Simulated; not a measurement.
**Single-point calculation, with input and output: Cs$_{2}$CrF$_{6}$ (part 1 of 2)**

The run: single-point calculation of Cs$_{2}$CrF$_{6}$ (9 atoms in the cell). Method and program: DFT r2SCAN+U+J, scalar-relativistic, plane waves, PAW, U = 3 eV, J = 0.5 eV on Cr atom 3 d, spin-polarised.

The structure derives from an entry of the Crystallography Open Database. It belongs to a series of runs on one base structure; here: random orbitals: harmonics, high filling. Figures and captions count atoms from 1; the log counts them from 0 in places.

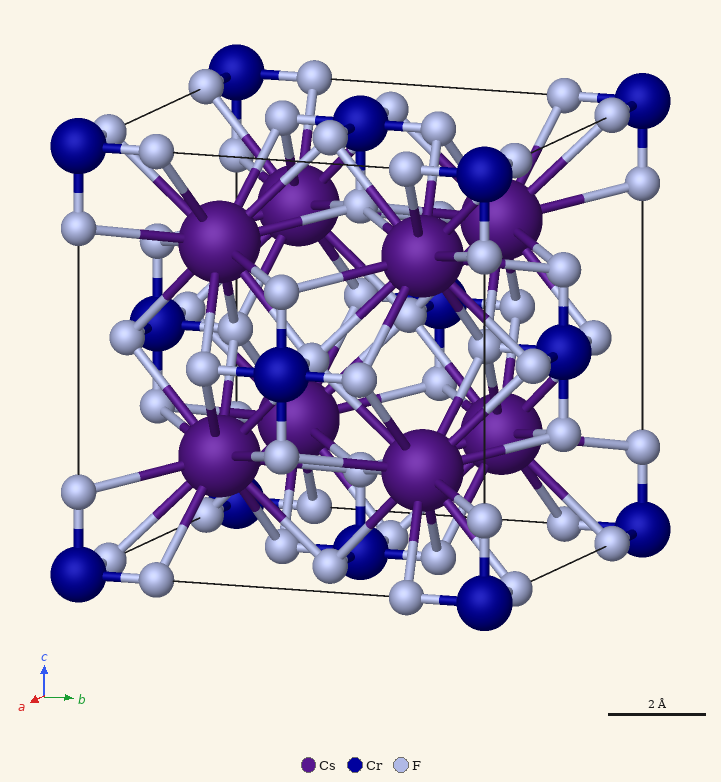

The structure as given in the input (ball-and-stick view of the cell 4 times as large as that of the calculation, set on its symmetry axes, seen slightly off an axis). An atom can appear more than once, as a periodic image.

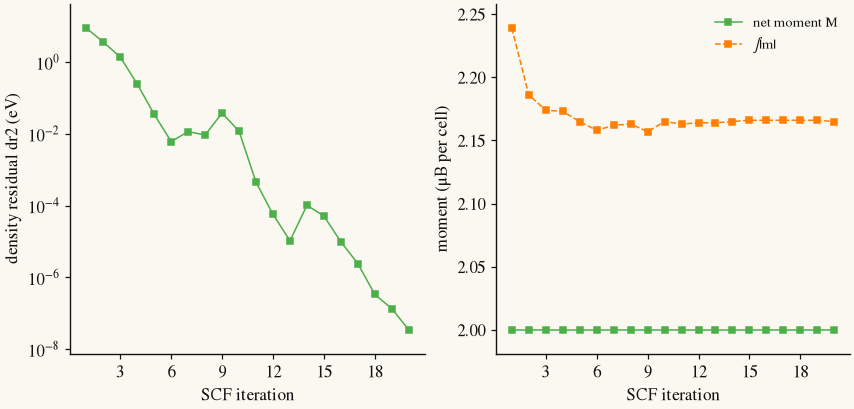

Convergence of the self-consistent field: density residual dr2 and magnetic moment against the SCF iteration. The residual falls unevenly and jumps up by a factor of two or more 2 times on the way down. The net moment stays at 2.0 μB per cell.

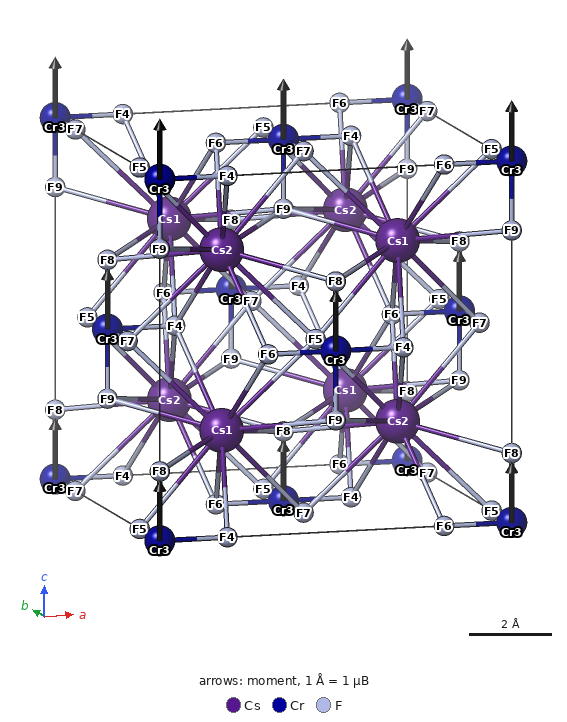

Magnetic moments of the sites as black arrows (ball-and-stick view of the cell 4 times as large as that of the calculation, set on its symmetry axes, seen slightly off an axis; atoms are numbered from 1 in the order of the input); small moments hardly show. The run is collinear, so the axis drawn is arbitrary. Site moments: Cr3 (1.52 μB). They are counted near the atoms and needn't add up to the moment of the cell.

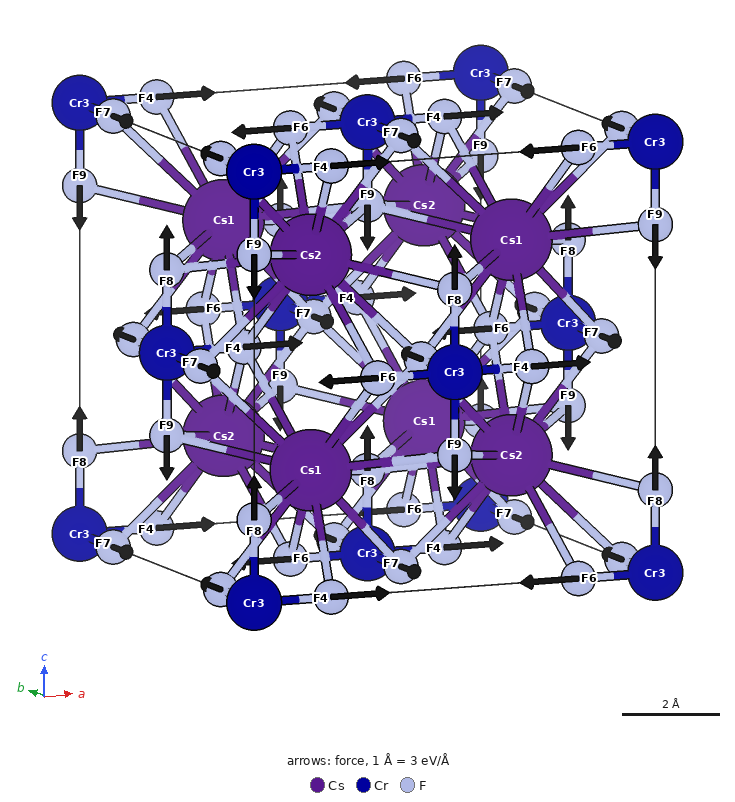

Forces on the atoms as black arrows (ball-and-stick view of the cell 4 times as large as that of the calculation, set on its symmetry axes, seen slightly off an axis; atoms are numbered from 1 in the order of the input). The largest act on F4, F6 (4.02 eV/Å); F5, F7, F8, F9 (2.87 eV/Å). The geometry is not a stationary point of this energy.

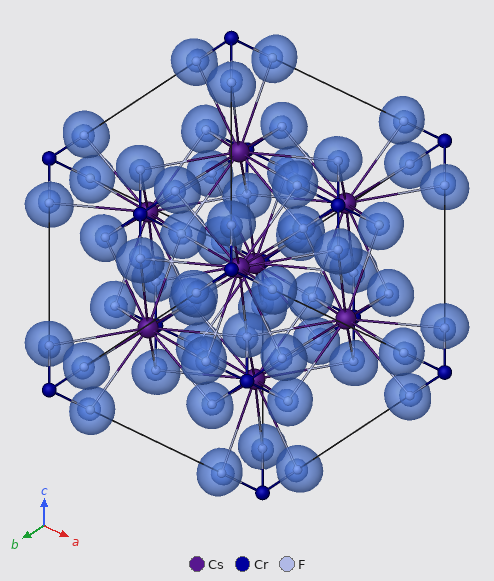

Isosurface of the ELF at 0.75 (blue), seen at an oblique angle. Core shells and regions of very low density are left out. Sticks mark near contacts. The outline is the cell set on symmetry axes. Along the contacts the grid gives the following. Cr–F (1.73 Å): the ELF is about 0.15 at the midpoint. The fields are those of the smooth PAW valence density.

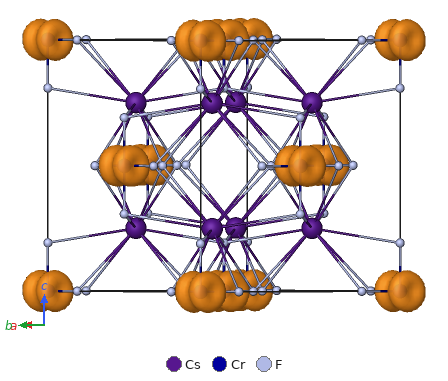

Isosurface of the spin density (up minus down) at +0.2 e/Å³ (orange), seen at an oblique angle. Sticks mark near contacts. The outline is the cell set on symmetry axes. The cell of the calculation (9 atoms) carries 2.0 μB net.

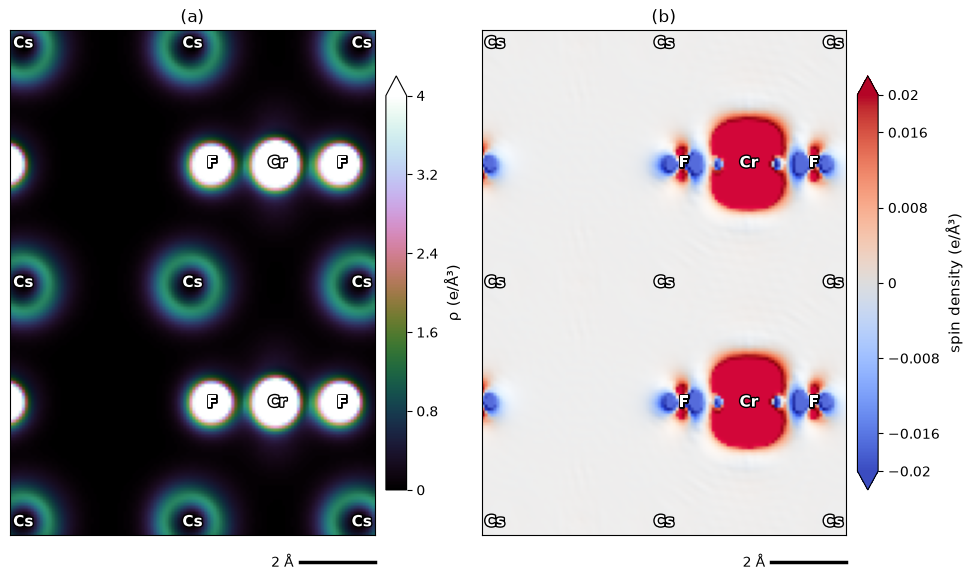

(a) valence charge density (pseudo); (b) spin density (up minus down) on the (110) plane of the conventional cell. Atoms in the plane: Cs, Cr and F. Cr–F (1.73 Å): the density is about 1.1 e/Å³ at the midpoint. Cs–F (3.23 Å): the density is about 0.08 e/Å³ at the midpoint, with its minimum of 0.06 e/Å³ about 1.8 Å from Cs. The density dies away to nearly zero in the voids. The cell of the calculation (9 atoms) carries 2.0 μB net.

The input that produced these results follows, with the program's output.

## Input
```yaml
crystal:
  lattice:
    - [0.0, 4.51100025, 4.51100025]
    - [4.51100025, 0.0, 4.51100025]
    - [4.51100025, 4.51100025, 0.0]
  atoms:
    - { symbol: Cs, position: [0.25, 0.25, 0.25] }
    - { symbol: Cs, position: [0.75, 0.75, 0.75] }
    - { symbol: Cr, position: [0.0, 0.0, 0.0], spin: 2.0 }
    - { symbol: F, position: [0.808, 0.192, 0.192] }
    - { symbol: F, position: [0.192, 0.808, 0.192] }
    - { symbol: F, position: [0.192, 0.808, 0.808] }
    - { symbol: F, position: [0.808, 0.192, 0.808] }
    - { symbol: F, position: [0.192, 0.192, 0.808] }
    - { symbol: F, position: [0.808, 0.808, 0.192] }
basis:
  ecutwfc: 500
  ecutrho_ratio: 4
kpoints:
  mp_grid: { grid: [4, 4, 4] }
hamiltonian:
  xc: r2scan
  hubbard:
    sites:
      - { site: 2, l: d, u: 3.0, j: 0.5, starting_ns: [{ spin: up, occupation_matrix: s2up }, { spin: down, occupation_matrix: s2down }] }
    occupation_matrices:
      s2up:
        matrix:
          - [0.02, 0.0, 0.0, 0.0, 0.0]
          - [0.0, 0.97, 0.0, 0.0, 0.0]
          - [0.0, 0.0, 0.02, 0.0, 0.0]
          - [0.0, 0.0, 0.0, 0.02, 0.0]
          - [0.0, 0.0, 0.0, 0.0, 0.97]
      s2down:
        matrix:
          - [0.02, 0.0, 0.0, 0.0, 0.0]
          - [0.0, 0.02, 0.0, 0.0, 0.0]
          - [0.0, 0.0, 0.02, 0.0, 0.0]
          - [0.0, 0.0, 0.0, 0.02, 0.0]
          - [0.0, 0.0, 0.0, 0.0, 0.02]
    ns_hold: { iters: 5 }
scf:
  occupations: { method: gaussian, width: 0.05 }
  lower_state_search: "off"
  max_iter: 150
output:
  forces: true
  stress: true
  eigenvalues: true
  populations: true
  hubbard: { sites: [{ site: 2, l: d }] }
  write_density: true
  write_potential: true
  elf: true
  volumetric_format: npy
magnetization:
  spin_polarized: true
```

Command:
```bash
dft run input.yaml --threads 8 --pin off --max-ram 12288MiB --backend cpu --events-out ev --progress --plain --runs-dir out
```

## The program's output
```
Warning: crystal.symmetry: narrowed to the stabiliser of the occupation matrices — unitary ops 48 → 16; lowered by the specified shell (site 2, l: d); largest admitted image defect 4.4e-16, smallest excluded 9.5e-1 — at a splitting's scale: the group the occupation matrices' own texture admits
Cs: projections on atomic orbitals take those of the free atom [Kr 4d10] 5s2 5p6 6s1, of charge +0.00 (hamiltonian.pseudopotentials.projection_atoms); the dataset's partial waves leave at most 8.5e-6 of an orbital's norm unspanned inside its sphere
Cr: projections on atomic orbitals take those of the free atom [Ne] 3s2 3p6 3d5 4s1, of charge +0.00 (hamiltonian.pseudopotentials.projection_atoms); the dataset's partial waves leave at most 7.0e-7 of an orbital's norm unspanned inside its sphere
F: projections on atomic orbitals take those of the free atom [He] 2s2 2p5, of charge +0.00 (hamiltonian.pseudopotentials.projection_atoms); the dataset's partial waves leave at most 1.6e-8 of an orbital's norm unspanned inside its sphere
Engine: dft, aarch64-unknown-linux-gnu
Pseudopotentials: kind: paw
Pseudopotential: Cs, paw, valence charge 9, recommended cutoff 500 eV (meta_gga), Cs.paw
Pseudopotential: Cr, paw, valence charge 14, recommended cutoff 500 eV (meta_gga), Cr.paw
Pseudopotential: F, paw, valence charge 7, recommended cutoff 500 eV (meta_gga), F.paw
Functional definition: r2SCAN
  parameter k0 = 0.174
  parameter k1 = 0.065
  parameter a1 = 4.9479
  exchange = r2scan_x(k0 = k0, k1 = k1, a1 = a1)
  correlation = r2scan_c
Crystal: 9 atoms, lattice volume = 183.590 Å³
Basis set: ecut = 500 eV, 4645 PW (Γ), exchange–correlation on 192×192×192 points (64 copies of the dense FFT grid, shifted against one another)
Bands: 47, of which v1, the nominal top of the filled ones, is band 37 counted from 1 (36 counted from 0)
Symmetry: 16 space group operations
k-points: 13 of 64
Non-local potential: Cs, projectors of the file, l = 0: 3, l = 1: 2, l = 2: 2, l = 3: 2
Non-local potential: Cr, projectors of the file, l = 0: 3, l = 1: 2, l = 2: 3, l = 3: 1
Non-local potential: F, projectors of the file, l = 0: 2, l = 1: 2, l = 2: 1
PAW form: soft (Blöchl's): semilocal exchange-correlation on the pseudo side does not see the compensation charge
PAW frozen core: Cs, regenerated for the run's functional (the file was generated under x = pbe(κ = 0.804, μ = 0.2195149727645171), c = pbe(β = 0.06672455060314922))
PAW frozen core: Cr, regenerated for the run's functional (the file was generated under x = pbe(κ = 0.804, μ = 0.2195149727645171), c = pbe(β = 0.06672455060314922))
PAW frozen core: F, regenerated for the run's functional (the file was generated under x = pbe(κ = 0.804, μ = 0.2195149727645171), c = pbe(β = 0.06672455060314922))
PAW one-centre angular grid: Cs, 302 points (default); XC on 160 Gauss nodes
PAW one-centre angular grid: Cr, 590 points (default); XC on 160 Gauss nodes
PAW one-centre angular grid: F, 302 points (default); XC on 160 Gauss nodes
Initial density: superposition of atomic densities (chi_scale 0.1, normalization cell, long waves kept (reshape's long-wave potential 0.00 eV rms))
Starting moments: Σ|m| = 2 μB on 1 of 9 sites
Initial wavefunctions: pseudopotential atomic-orbital guess
Functional: x = r2scan, c = r2scan; τ floored in thin density (d = 2e-4 eV/Å³)
```

The run behind this (9 atoms in its input) took 10 s of wall time on 8 threads of Arm Neoverse V2, with a peak memory of 1.5 GiB. The host was shared with other jobs. The program was a development build.
